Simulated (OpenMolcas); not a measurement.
## Run report: Yb³⁺, multiconfigurational calculation

System: Yb³⁺, among 8 point charges of −0.5 e at 2.64 Å, cube (Oh), whose field is part of the energies.
Method: state-averaged SS-CASPT2, IPEA shift 0.25, imaginary shift 0.1 hartree, closed shells 5s 5p correlated, active space 13 electrons in the shell 4f, basis ANO-RCC-VDZP, DKH2 scalar Hamiltonian, spin-orbit coupling by RASSI with atomic mean-field integrals (OpenMolcas).

## Results in brief

- outcome: converged
- energy of the lowest spin-free term: −14048.21696 hartree
- energy of the lowest spin-orbit level: −14048.23751 hartree
- CASPT2 correlation energy: −0.7809 hartree
- largest spread among components of a term: 8.5 cm⁻¹
- lowest reference weight: 0.903
- hardware: 1 CPU thread, shared host
- wall time: 1.7 s

## Notes

To bear in mind: point charges have no covalency.

## The input
```
&GATEWAY
Coord
1

Yb 0.0 0.0 0.0
Basis=ANO-RCC-VDZP
Group=XYZ
NoMove
AngMom=0.0 0.0 0.0
AMFI
XField
4 Angstrom 0
1.524205 1.524205 1.524205 -0.500000
1.524205 1.524205 -1.524205 -0.500000
1.524205 -1.524205 1.524205 -0.500000
1.524205 -1.524205 -1.524205 -0.500000
&SEWARD
&RASSCF
FileOrb=start.orb
Symmetry=2
Spin=2
nActEl=13 0 0
Inactive=15 12
Ras2=0 7
CIRoot=7 7 1
SDav=7
CIMx=300
Iter=120 100
PrWF=0.3
OrbListing=Nothing
MaxOrb=0
>>> COPY $Project.JobIph JOB001
&RASSI
NrOfJobIphs=1 7
1 2 3 4 5 6 7
IphNames
JOB001
EJob
SpinOrbit
DIPRint=1.0
SOCoupling=1000.0
Subsets=2
Property=9
'ANGMOM' 1 'ANGMOM' 2 'ANGMOM' 3 'MLTPL  1' 1 'MLTPL  1' 2 'MLTPL  1' 3
'AMFI' 1 'AMFI' 2 'AMFI' 3
SOProperty=3
'ANGMOM' 1 'ANGMOM' 2 'ANGMOM' 3
>>> COPY JOB001 $Project.JobIph
&CASPT2
Multistate=7 1 2 3 4 5 6 7
NoMult
Frozen=14 9
IPEA=0.25
Imaginary=0.1
MaxIter=60
WThr=0.0 0.3 0.05
PrWF=0.5
NoMix
```

The file start.orb holds starting orbitals from an earlier step. A driver script formed the levels outside the program, from RASSI's spin-orbit matrix and the CASPT2 energies (for multi-state variants, the effective Hamiltonian), averaged over the components of each term or state. The log and the time are those of the CASPT2 step.

## Log (extracts)
```
--- CASPT2 ---
Orbital specifications:
      -----------------------

      Symmetry species                           1   2
                                                ag  au
      Frozen orbitals                           14   9
      Inactive orbitals                          1   3
      Active orbitals                            0   7
      Secondary orbitals                        21  13
      Deleted orbitals                           0   0
      Number of basis functions                 36  32
Type of calculation                        SS-CASPT2
      Fock operator                              state-specific
      IPEA shift                                 0.25
      Real shift                                 0.00
      Imaginary shift                            0.10
      The input orbitals will be transformed to quasi-canonical
Reference energy:      -14047.4360425077
      E2 (Non-variational):      -0.7806918595
      Shift correction:          -0.0001775562
      E2 (Variational):          -0.7808694157
      Total energy:          -14048.2169119234
      Residual norm:              0.0000002797
      Reference weight:           0.90326
      Contributions to the CASPT2 correlation energy
      Active & Virtual Only:         -0.4690786431
      One Inactive Excited:          -0.1907565290
      Two Inactive Excited:          -0.1208566873
Reference energy:      -14047.4357360977
      E2 (Non-variational):      -0.7810405972
      Shift correction:          -0.0001784253
      E2 (Variational):          -0.7812190225
      Total energy:          -14048.2169551203
      Residual norm:              0.0000007353
      Reference weight:           0.90309
      Contributions to the CASPT2 correlation energy
      Active & Virtual Only:         -0.4691926069
      One Inactive Excited:          -0.1909932773
      Two Inactive Excited:          -0.1208547130
::    CASPT2 Root  1     Total energy: -14048.21691192
::    CASPT2 Root  2     Total energy: -14048.21695512
::    CASPT2 Root  3     Total energy: -14048.21698651
::    CASPT2 Root  4     Total energy: -14048.21694789
::    CASPT2 Root  5     Total energy: -14048.21671400
::    CASPT2 Root  6     Total energy: -14048.21669295
::    CASPT2 Root  7     Total energy: -14048.21671471
```

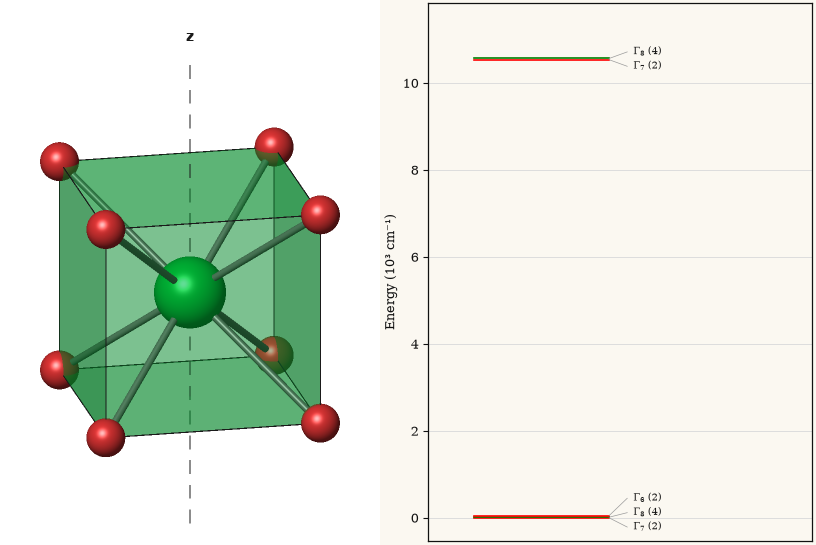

Figure 1. Yb³⁺ (4f¹³) among 8 point charges of −0.5 e at 2.64 Å, arranged as: cube (Oh), with its levels. Labels give the representation in O, Td, D4 or D3 as the site allows (double group for half-integer spin) where it could be assigned and, in brackets, the degeneracy; spin-free states, where drawn, share the zero of the spin-orbit levels. The ground level is Γ₇, a Kramers doublet, 100 % from states of spin multiplicity 2, effective J = 3.50, with |mJ| = 5/2 the largest share (75 %). Its principal g values are 3.43, 3.43 and 3.43, isotropic. The next level lies at 15 cm⁻¹ (Γ₈). The lowest J multiplet spreads over 52 cm⁻¹.
